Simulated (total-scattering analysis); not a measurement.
# Which pairs make the peaks of G(r)? The case of a liquid mixture of trimethyl phosphate and ethylene glycol

The sample is a liquid mixture of trimethyl phosphate and ethylene glycol at 300 K, 788 atoms in a periodic box. The method: classical molecular dynamics, MMFF94 bonds, angles, torsions, charges and radii (Halgren, J. Comput. Chem. 17, 490 (1996)) in harmonic and 12-6 forms. The density is 1.20 g/cm³, the mean pressure 0.1 GPa at fixed volume. All curves are averages over 8.0 ps.

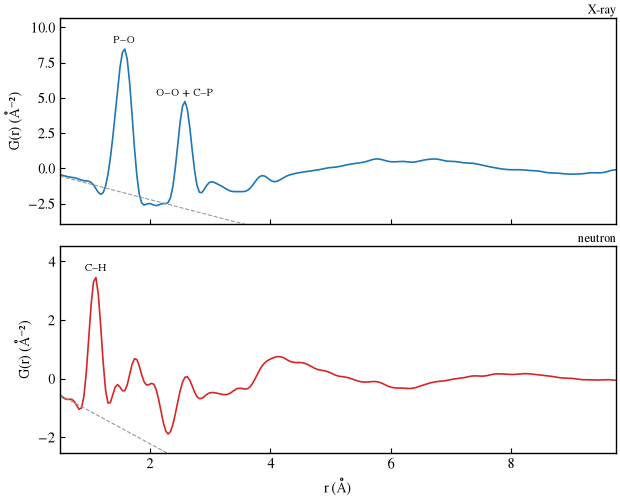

In the X-ray curve the peak at 1.57 Å comes mainly from P–O pairs and that at 2.57 Å from O–O and C–P pairs together. In the neutron curve the peak at 1.09 Å comes mainly from C–H pairs. X-rays bring out P–O (17 % of their weight at Q = 0, 2 % for neutrons), neutrons H–H (31 % against 2 %). Hydrogen is taken as deuterium. The dashed line is −4πρ₀r, with 0.0885 atoms per Å³; G(r) runs along it at small r, where there are no pairs. The curves include the broadening of a measurement up to Q = 25 Å⁻¹ with a Lorch window.

Cost of the run (LAMMPS, dynamics of 48300 steps in all, P11H105C35O46, 788 atoms): 2.1 min of wall time on 1 thread of Arm Neoverse V2, shared host.

[The MMFF94 radii named for the starting cell were scaled by 0.96; in molecules described by MMFF94, hydrogen bound to N, O or S took a small fixed 12-6 site in their place.]
